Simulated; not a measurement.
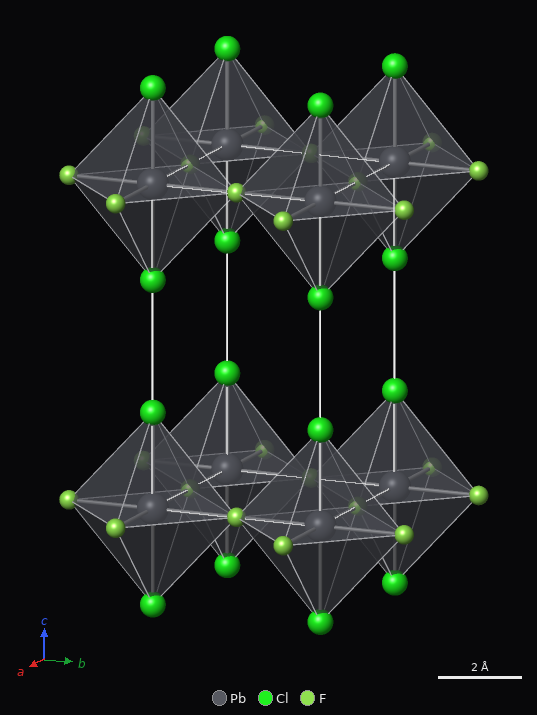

The crystal in a polyhedral representation, seen slightly off an axis. The parallelepiped is the conventional unit cell. A few atoms beyond the faces are included. Cell: a = 4.43 Å, b = 4.43 Å, c = 8.06 Å, α = 90.00°, β = 90.00°, γ = 90.00°.

Provenance: a structure type filled with these elements by a generator (whether the compound takes this form wasn't checked). Earlier steps of the study, as a rule a relaxation of our own, may have changed the cell and positions, so they can lie some per cent off the listed ones. A calculation with the program used it as input.

Q: Notes on the structure:

A: Formula: PbCl2F2. Space group: P4/mmm (No. 123). Lattice: primitive tetragonal. Counting shared atoms by their share gives 1 Pb, 2 Cl, 2 F, or 5 atoms. Pb is coordinated by four F and two Cl in a distorted octahedral arrangement (about 2.2 Å to F, 2.4 Å to Cl). Around each Cl lies one Pb at about 2.4 Å. Around each F lie two Pb in a linear arrangement at about 2.2 Å. The bonds build PbCl2F2 layers parallel to (001).

Level of theory: DFT PBE+D3(BJ), scalar-relativistic, plane waves, PAW. Settings were plane waves up to 420 eV, a 6×6×4 sampling of the Brillouin zone, Gaussian smearing of 0.02 eV, no spin polarisation.

Q: Metal or not?

A: A semiconductor at this level, with a gap of 1.07 eV, indirect.

Q: Give the Bader charge of each element.

A: Pb +2.03 e; Cl -0.32 e; F -0.69 e.

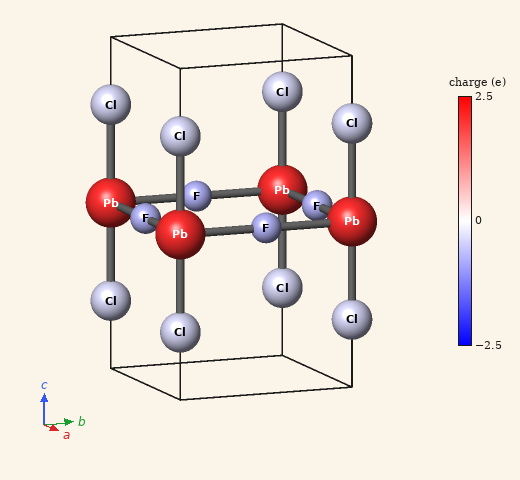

The atoms coloured by those charges. The run's cell of 5 atoms is drawn, so axes and origin can differ from the first picture.

Q: Does the calculation find this structure at rest?

A: Yes. All forces vanish to within 0.01 eV/Å. The pressure is 0.0 GPa, close to zero.

Timing: the PBE+D3(BJ) single point behind this (5 atoms in its input) took 2 min of wall time on one thread of Intel Xeon at 2.5 GHz (Skylake/Cascade Lake), with a peak memory of 0.63 GiB. Command: `dft run input.yaml --threads 1 --pin off --max-ram 2560MiB --backend cpu --events-out ev --progress --plain --runs-dir out`. The host was shared, so the time is rough. The program was a development build.
